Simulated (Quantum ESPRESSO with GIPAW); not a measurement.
# 27Al NMR parameters across crystals

All values are calculated: GIPAW with PBEsol, plane-wave PAW files from pslibrary 1.0.0 recipes, without spin-orbit coupling and without the macroscopic shape term, which differs by a few ppm between crystals (Quantum ESPRESSO with GIPAW, a patched development version). 

Some cells are computed entries of the Materials Project and may be hypothetical forms.

One Al site from each crystal (a cation's neighbours lie within 1.2 to 1.3 times its shortest bond, with room for larger anions, an anion's are the cations that count it, and covalent partners count by their radii):

| crystal | space group | surroundings | neighbours | mean bond (Å) | σ_iso (ppm) | span (ppm) |
| --- | --- | --- | --- | --- | --- | --- |
| AlN | Fm-3m | AlN6 | 6 | 1.978 | 563.0 | 0.0 |
| Al2O3 | P-31c | AlO6 | 6 | 1.918 | 540.1 | 12.7 |
| Al(OH)3 | Cm | AlO6 | 6 | 1.926 | 531.1 | 14.2 |
| AlH3 | Fd-3m | AlH6 | 6 | 1.716 | 530.0 | 3.1 |
| BaAlBO3F2 | P-62c | AlF2O3 | 5 | 1.820 | 500.1 | 81.2 |
| Al2O3 | R3m | AlO5 | 5 | 1.816 | 495.6 | 94.4 |
| LiAlH4 | C2/c | AlH4 | 4 | 1.658 | 492.9 | 25.5 |
| BaAl2Si2O8 | P-3 | AlO4 | 4 | 1.764 | 491.0 | 12.9 |
| AlN | F-43m | AlN4 | 4 | 1.891 | 430.9 | 0.0 |
| AlAs | F-43m | AlAs4 | 4 | 2.451 | 392.0 | 0.0 |

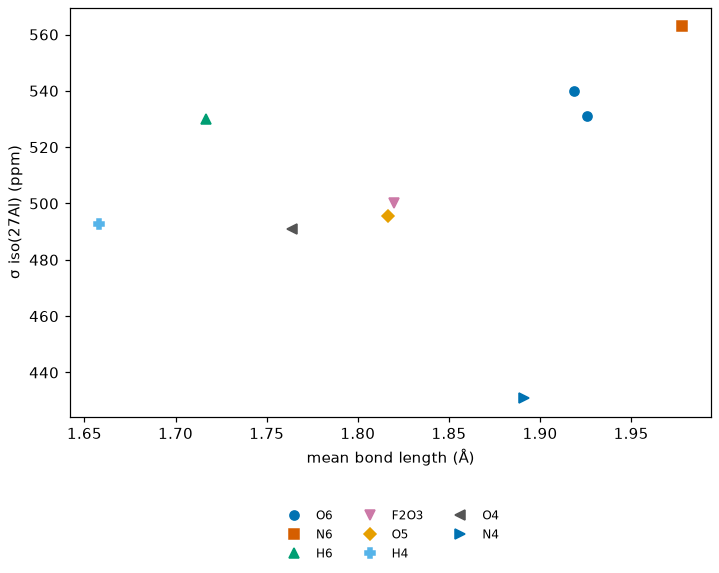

σ_iso against mean bond length, by kind of first shell.

Ranges by kind of site: O6: 531.1 to 540.1 ppm (2 sites).

Q: What do these two sites give?

| crystal | space group | surroundings | neighbours | mean bond (Å) |
| --- | --- | --- | --- | --- |
| AlH3 | R-3c | AlH6 | 6 | 1.731 |
| AlH3 | Cmcm | AlH6 | 6 | 1.724 |

Calculated:

| crystal | space group | surroundings | neighbours | mean bond (Å) | σ_iso (ppm) | span (ppm) |
| --- | --- | --- | --- | --- | --- | --- |
| AlH3 | R-3c | AlH6 | 6 | 1.731 | 554.9 | 35.6 |
| AlH3 | Cmcm | AlH6 | 6 | 1.724 | 533.2 | 22.6 |

AlH3 (R-3c) differs by 24.8 ppm from the one listed site of the same kind. AlH3 (Cmcm) differs by 3.2 ppm from the one listed site of the same kind.

Wall times in the study that this comes from, which may hold more runs than are used here (PBEsol, cutoff 55 Ry), on shared hosts:

| program | run | formula | atoms | k-mesh | hardware | runs | wall time |
| --- | --- | --- | --- | --- | --- | --- | --- |
| Quantum ESPRESSO's pw.x | SCF | various | 2 to 16 | 4×4×2 to 11×11×11 | 4 MPI ranks of Arm Neoverse V1 | 6 | 10 s to 3.2 min each |
| Quantum ESPRESSO's gipaw.x | NMR shieldings | various | 2 to 16 | 4×4×2 to 11×11×11 | 4 MPI ranks of Arm Neoverse V1 | 6 | 2.1 to 14 min each |
| Quantum ESPRESSO's pw.x | SCF | AlH3; AlN | 2 to 24 | 4×4×4 to 9×9×9 | 4 MPI ranks of Arm Neoverse V2 | 4 | 3.9 to 42 s each |
| Quantum ESPRESSO's gipaw.x | NMR shieldings | AlH3; AlN | 2 to 24 | 4×4×4 to 9×9×9 | 4 MPI ranks of Arm Neoverse V2 | 4 | 9.5 s to 6.7 min each |
| Quantum ESPRESSO's pw.x | SCF | AlH3O3 | 14 | 4×4×4 | 4 MPI ranks of Arm Neoverse N1 | 1 | 2.2 min |
| Quantum ESPRESSO's gipaw.x | NMR shieldings | AlH3O3 | 14 | 4×4×4 | 4 MPI ranks of Arm Neoverse N1 | 1 | 14 min |
| Quantum ESPRESSO's pw.x | SCF | Al2O3 | 20 | 4×4×2 | 8 MPI ranks of Arm Neoverse N1 | 1 | 6.5 min |
| Quantum ESPRESSO's gipaw.x | NMR shieldings | Al2O3 | 20 | 4×4×2 | 8 MPI ranks of Arm Neoverse N1 | 1 | 18 min |

Each time is that of one step. Some steps read the files of earlier runs, which need not all be listed here.

[Hosts, paths, dates, database ids (printed as entryN), source tags and the programs' standing remarks are cut or masked in the printed files.]

[This study's Quantum ESPRESSO runs used a patched development version (8.0dev).]
